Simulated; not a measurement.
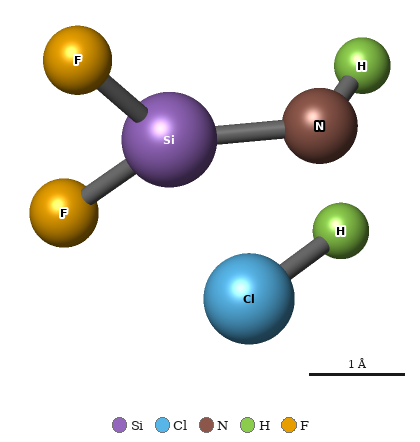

**Figure 1.** The starting structure (ball-and-stick view, seen at a tilt). Bond lengths as drawn: Cl–H 1.43 Å, F–Si 1.59 Å, H–N 1.01 Å and N–Si 1.63 Å.

## SiNH$_{2}$ClF$_{2}$: geometry relaxation

System: SiNH$_{2}$ClF$_{2}$.
Method: RKS PBE0-D4/def2-SVP.

The input holds or restrains some coordinates. Forces given for the steps count only the free coordinates.

**Input file**
```yaml
crystal:
  periodic: [false, false, false]
  atoms:
    - {symbol: Si, position_ang: [-0.377300, 0.037100, 0.554100]}
    - {symbol: Cl, position_ang: [1.192300, -1.539700, -0.385700]}
    - {symbol: N, position_ang: [0.027500, 0.810200, -0.820100]}
    - {symbol: H, position_ang: [0.955400, -0.357700, -1.149500]}
    - {symbol: F, position_ang: [0.155000, 0.224000, 2.042800]}
    - {symbol: F, position_ang: [-1.636100, -0.875500, 0.896600]}
    - {symbol: H, position_ang: [-0.316700, 1.701700, -1.138300]}
basis:
  gaussian: {orbitals: def2-SVP}
hamiltonian: {xc: pbe0, dispersion: d4}
relax: {f_tol: 0.04, max_steps: 150, escape_saddle: false, constraints: [{distance: [1, 3]}, {distance: [0, 1]}, {distance: [2, 3]}]}
```

Run on 4 threads of Arm Neoverse V1, 23 GiB of memory available, shared host.

Launched with:
```bash
dft run in.yaml --threads 4 --pin off --events-out ev --progress --plain --max-ram 9574MiB
```

**Output**
```
Functional definition: PBE0
  name "PBE0"
  cite "Adamo & Barone, J. Chem. Phys. 110, 6158 (1999) doi:10.1063/1.478522"
  cite "Perdew, Burke & Ernzerhof, Phys. Rev. Lett. 77, 3865 (1996) doi:10.1103/PhysRevLett.77.3865"
  parent pbe
  parameter a = 0.25
  parameter kappa = 0.804
  parameter beta = 0.06672455060314922
  exchange = (1 - a)*pbe_x(kappa = kappa, mu = beta*pi^2/3) + a*exact_x
  correlation = pbe_c(beta = beta)
886 factors; integrals over basis functions are off by at most 4.0e-4 eV
mean field evaluation 1: about -27324.5953 eV, gradient 6.6e1 eV
mean field evaluation 2: about -27307.5195 eV, gradient 1.0e2 eV
mean field evaluation 4: about -27332.7643 eV, gradient 6.2e0 eV
mean field evaluation 8: about -27332.8316 eV, gradient 4.0e-2 eV
mean field evaluation 16: about -27332.8316 eV, gradient 1.8e-5 eV
mean field -27332.83162708 eV, -1004.4630354365 hartree, gradient 1.8e-5 eV, S^2 0.000000; 0 other end points of the search recorded, 0 dependent functions left out
the calculation of the forces begins
reference -27332.83164783 eV, -1004.4630361991 hartree; 29, 29 occupied and 59, 59 virtual orbitals, 886 factors
relax step   1: F+E_penalty+E_count = -27332.97866064 eV  Δ(F+E_penalty+E_count) = +0.000e0 eV  max|allowed force component| = 6.206e-1 eV/Å  Δτ_max = 0.0000 Å  (27 SCF iters, accepted)
  distance Cl 1 - H 3 held at 1.427108 Å   reaction = -1.1497e0 eV/Å
  distance Si 0 - Cl 1 held at 2.415195 Å   reaction = +1.0463e0 eV/Å
  distance N 2 - H 3 held at 1.527578 Å   reaction = +6.2901e-1 eV/Å
these checks for a lower state are left out or cut short: starts, cluster_reference, orbital_swaps, neighbouring_geometries, increment
886 factors; integrals over basis functions are off by at most 3.7e-4 eV
mean field -27332.88681497 eV, -1004.4650635540 hartree, gradient 1.1e-5 eV, S^2 0.000000; 0 other end points of the search recorded, 0 dependent functions left out
the calculation of the forces begins
reference -27332.88683566 eV, -1004.4650643145 hartree; 29, 29 occupied and 59, 59 virtual orbitals, 886 factors
relax step   2: F+E_penalty+E_count = -27333.03211550 eV  Δ(F+E_penalty+E_count) = -5.345e-2 eV  max|allowed force component| = 6.423e-1 eV/Å  Δτ_max = 0.0929 Å  (30 SCF iters, accepted)
  distance Cl 1 - H 3 held at 1.427108 Å   reaction = -1.1444e0 eV/Å
  distance Si 0 - Cl 1 held at 2.415195 Å   reaction = +6.7839e-1 eV/Å
  distance N 2 - H 3 held at 1.527578 Å   reaction = +9.8019e-1 eV/Å
these checks for a lower state are left out or cut short: starts, cluster_reference, orbital_swaps, neighbouring_geometries, increment
886 factors; integrals over basis functions are off by at most 3.9e-4 eV
mean field -27332.92970313 eV, -1004.4666396649 hartree, gradient 8.1e-6 eV, S^2 0.000000; 0 other end points of the search recorded, 0 dependent functions left out
the calculation of the forces begins
reference -27332.92972384 eV, -1004.4666404259 hartree; 29, 29 occupied and 59, 59 virtual orbitals, 886 factors
relax step   3: F+E_penalty+E_count = -27333.07582323 eV  Δ(F+E_penalty+E_count) = -4.371e-2 eV  max|allowed force component| = 4.436e-1 eV/Å  Δτ_max = 0.0348 Å  (28 SCF iters, accepted)
  distance Cl 1 - H 3 held at 1.427108 Å   reaction = -1.1766e0 eV/Å
  distance Si 0 - Cl 1 held at 2.415195 Å   reaction = +8.2311e-1 eV/Å
  distance N 2 - H 3 held at 1.527578 Å   reaction = +8.1892e-1 eV/Å
these checks for a lower state are left out or cut short: starts, cluster_reference, orbital_swaps, neighbouring_geometries, increment
886 factors; integrals over basis functions are off by at most 4.0e-4 eV
mean field evaluation 32: about -27332.9367 eV, gradient 7.1e-2 eV
mean field -27332.94506822 eV, -1004.4672043214 hartree, gradient 1.4e-5 eV, S^2 0.000000; 0 other end points of the search recorded, 0 dependent functions left out
the calculation of the forces begins
reference -27332.94508896 eV, -1004.4672050837 hartree; 29, 29 occupied and 59, 59 virtual orbitals, 886 factors
relax step   4: F+E_penalty+E_count = -27333.09137235 eV  Δ(F+E_penalty+E_count) = -1.555e-2 eV  max|allowed force component| = 8.680e-1 eV/Å  Δτ_max = 0.0932 Å  (29 SCF iters, accepted)
  distance Cl 1 - H 3 held at 1.427108 Å   reaction = -1.2505e0 eV/Å
  distance Si 0 - Cl 1 held at 2.415195 Å   reaction = +8.6441e-1 eV/Å
  distance N 2 - H 3 held at 1.527578 Å   reaction = +1.3278e0 eV/Å
these checks for a lower state are left out or cut short: starts, cluster_reference, orbital_swaps, neighbouring_geometries, increment
886 factors; integrals over basis functions are off by at most 4.1e-4 eV
mean field -27332.95786708 eV, -1004.4676746708 hartree, gradient 6.7e-6 eV, S^2 0.000000; 0 other end points of the search recorded, 0 dependent functions left out
the calculation of the forces begins
reference -27332.95788774 eV, -1004.4676754303 hartree; 29, 29 occupied and 59, 59 virtual orbitals, 886 factors
relax step   5: F+E_penalty+E_count = -27333.10441555 eV  Δ(F+E_penalty+E_count) = -1.304e-2 eV  max|allowed force component| = 6.451e-2 eV/Å  Δτ_max = 0.0241 Å  (29 SCF iters, accepted)
  distance Cl 1 - H 3 held at 1.427108 Å   reaction = -1.2434e0 eV/Å
  distance Si 0 - Cl 1 held at 2.415195 Å   reaction = +8.4752e-1 eV/Å
  distance N 2 - H 3 held at 1.527578 Å   reaction = +9.2199e-1 eV/Å
these checks for a lower state are left out or cut short: starts, cluster_reference, orbital_swaps, neighbouring_geometries, increment
886 factors; integrals over basis functions are off by at most 4.1e-4 eV
mean field -27332.95963950 eV, -1004.4677398060 hartree, gradient 5.7e-6 eV, S^2 0.000000; 0 other end points of the search recorded, 0 dependent functions left out
the calculation of the forces begins
reference -27332.95966019 eV, -1004.4677405664 hartree; 29, 29 occupied and 59, 59 virtual orbitals, 886 factors
relax step   6: F+E_penalty+E_count = -27333.10621171 eV  Δ(F+E_penalty+E_count) = -1.796e-3 eV  max|allowed force component| = 3.203e-2 eV/Å  Δτ_max = 0.0139 Å  (29 SCF iters, accepted)
  distance Cl 1 - H 3 held at 1.427108 Å   reaction = -1.2562e0 eV/Å
  distance Si 0 - Cl 1 held at 2.415195 Å   reaction = +8.3828e-1 eV/Å
  distance N 2 - H 3 held at 1.527578 Å   reaction = +9.7130e-1 eV/Å
886 factors; integrals over basis functions are off by at most 4.1e-4 eV
mean field evaluation 64: about -27332.9596 eV, gradient 3.6e-4 eV
```

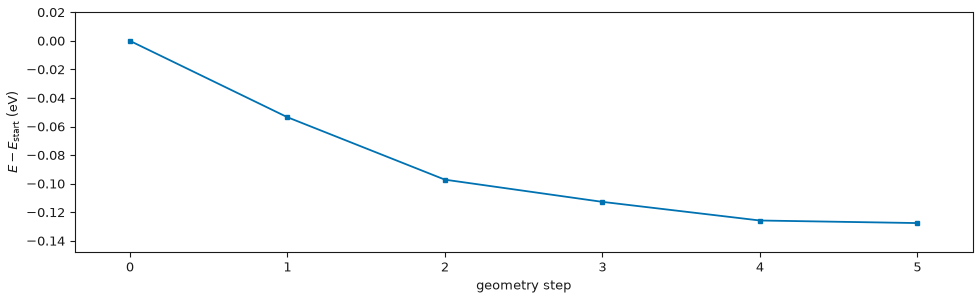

**Figure 2.** Progress of the restrained relaxation, step by step (the first geometry is step 0 here and step 1 in the log).

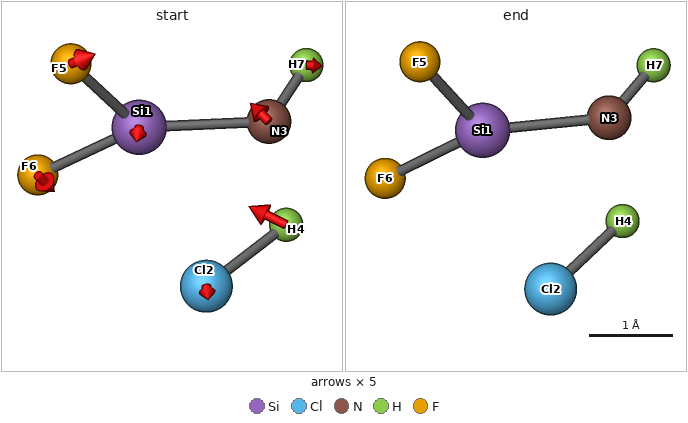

**Figure 3.** Before (left) and after (right) the restrained relaxation, at one scale (ball-and-stick view, seen at a tilt). The red arrows give the displacements, magnified 5 times. The largest move after the best rigid fit is that of H4, 0.10 Å. By element the largest moves are H 0.10 Å, F 0.08 Å, N 0.07 Å, Si 0.05 Å, Cl 0.04 Å. Distances before and after: Si1–N3 1.628 → 1.607 Å, Si1–F5 1.592 → 1.600 Å. Among the angles that change: Si1–N3–H7 127.0° → 136.4°, F5–Si1–F6 97.5° → 103.4°, N3–Si1–F5 130.6° → 126.7°. The energy falls by 0.128 eV in 5 geometry steps. The largest force component goes from 0.62 to 0.032 eV/Å. (Atoms are counted from 1 in the order of the input.)

```
mean field -27332.95963950 eV, -1004.4677398060 hartree, gradient 5.7e-6 eV, S^2 0.000000; 1 other end points of the search recorded, 0 dependent functions left out
the calculation of the forces begins
reference -27332.95966019 eV, -1004.4677405664 hartree; 29, 29 occupied and 59, 59 virtual orbitals, 886 factors
Total energy: -27333.10623240 eV, -1004.4731269960 hartree
Atom 0 at    -0.353815    -0.003322     0.556083 Å, force     0.556398    -0.529218    -0.361879 eV/Å
Atom 1 at     1.217591    -1.571993    -0.394245 Å, force    -0.256463    -0.533608     0.912688 eV/Å
Atom 2 at    -0.018081     0.835615    -0.773393 Å, force     0.577455    -0.780829    -0.153054 eV/Å
Atom 3 at     0.896992    -0.352756    -1.063061 Å, force    -0.855428     1.823224    -0.412686 eV/Å
Atom 4 at     0.219921     0.264508     2.025045 Å, force    -0.009720     0.003036     0.005404 eV/Å
Atom 5 at    -1.658888    -0.889024     0.822699 Å, force    -0.004671     0.006103     0.008534 eV/Å
Atom 6 at    -0.303620     1.717073    -1.173229 Å, force    -0.007571     0.011291     0.000994 eV/Å
Dipole moment:    -0.021478     0.210888    -0.168886 e Å
```

**Trajectory as extended XYZ (Å, eV, eV/Å), 6 frames, from step=1 to step=6**
```
7
Properties=species:S:1:pos:R:3:forces:R:3 step=1 energy=-27332.97866
Si   -0.3773    0.0371    0.5541    1.1513  -0.9942  -0.8495
Cl    1.1923   -1.5397   -0.3857   -0.0403  -0.6874   0.7226
N     0.0275    0.8102   -0.8201    0.0429  -0.4692   0.3833
H     0.9554   -0.3577   -1.1495   -0.9288   1.4167   0.0920
F     0.1550    0.2240    2.0428    0.4278   0.5384   0.2812
F    -1.6361   -0.8755    0.8966   -0.6206  -0.1051  -0.3914
H    -0.3167    1.7017   -1.1383   -0.0322   0.3008  -0.2383
7
Properties=species:S:1:pos:R:3:forces:R:3 step=2 energy=-27333.03212
Si   -0.3196   -0.0230    0.5215    0.1655  -0.1250  -0.1408
Cl    1.2495   -1.6020   -0.4153   -0.4572  -0.2634   0.9672
N     0.0147    0.8307   -0.8197    0.3884  -1.1359   0.4830
H     0.9155   -0.3777   -1.0680   -0.6823   1.8660  -0.7243
F     0.1550    0.2756    2.0219    0.4440   0.0893  -0.0543
F    -1.6565   -0.8365    0.8626   -0.0745  -0.2290  -0.3869
H    -0.3585    1.7330   -1.1031    0.2161  -0.2019  -0.1438
7
Properties=species:S:1:pos:R:3:forces:R:3 step=3 energy=-27333.07582
Si   -0.3419   -0.0002    0.5345    0.4637  -0.5731  -0.1761
Cl    1.2265   -1.5826   -0.3979   -0.3276  -0.3763   0.8730
N     0.0134    0.8267   -0.8138    0.2975  -0.7944   0.2973
H     0.9227   -0.3701   -1.0866   -0.7665   1.7190  -0.4516
F     0.1764    0.2624    2.0283    0.2335   0.1505  -0.1125
F    -1.6546   -0.8617    0.8565   -0.0501  -0.0237  -0.2945
H    -0.3424    1.7256   -1.1211    0.1495  -0.1021  -0.1356
7
Properties=species:S:1:pos:R:3:forces:R:3 step=4 energy=-27333.09137
Si   -0.3547   -0.0139    0.5676    0.7056   0.0306  -1.1320
Cl    1.2204   -1.5648   -0.4055   -0.2722  -0.6024   1.0032
N    -0.0199    0.8424   -0.7771    0.6171  -1.6439   0.6133
H     0.8963   -0.3443   -1.0702   -0.9462   1.9643  -0.4062
F     0.2091    0.2583    2.0395    0.0442   0.0014  -0.0145
F    -1.6637   -0.8916    0.8410    0.0043  -0.0232  -0.0401
H    -0.2875    1.7141   -1.1956   -0.1526   0.2732  -0.0237
7
Properties=species:S:1:pos:R:3:forces:R:3 step=5 energy=-27333.10442
Si   -0.3554    0.0022    0.5533    0.5421  -0.6056  -0.2657
Cl    1.2144   -1.5736   -0.3877   -0.2605  -0.4903   0.8773
N    -0.0212    0.8421   -0.7747    0.5487  -0.7550  -0.1330
H     0.8895   -0.3527   -1.0514   -0.8023   1.7965  -0.4700
F     0.2260    0.2562    2.0226   -0.0318   0.0372  -0.0258
F    -1.6522   -0.8969    0.8206   -0.0033   0.0546  -0.0075
H    -0.3010    1.7227   -1.1827    0.0072  -0.0375   0.0247
7
Properties=species:S:1:pos:R:3:forces:R:3 step=6 energy=-27333.10621
Si   -0.3538   -0.0033    0.5561    0.5564  -0.5292  -0.3619
Cl    1.2176   -1.5720   -0.3942   -0.2565  -0.5336   0.9127
N    -0.0181    0.8356   -0.7734    0.5775  -0.7808  -0.1531
H     0.8970   -0.3528   -1.0631   -0.8554   1.8232  -0.4127
F     0.2199    0.2645    2.0250   -0.0097   0.0030   0.0054
F    -1.6589   -0.8890    0.8227   -0.0047   0.0061   0.0085
H    -0.3036    1.7171   -1.1732   -0.0076   0.0113   0.0010
```

**Key numbers**

- outcome: converged under the restraints of the input
- total energy: −27333.1062 eV
- mean-field energy: −27332.9597 eV
- dispersion energy: −0.1466 eV
- SCF solution under orbital rotations: stable
- largest force (length of the vector) at the end, held atoms and coordinates included: 2.056 eV/Å
- dipole moment: 1.30 D
- wall time: 9 s (CPU time 31 s)
- peak memory: 0.18 GiB
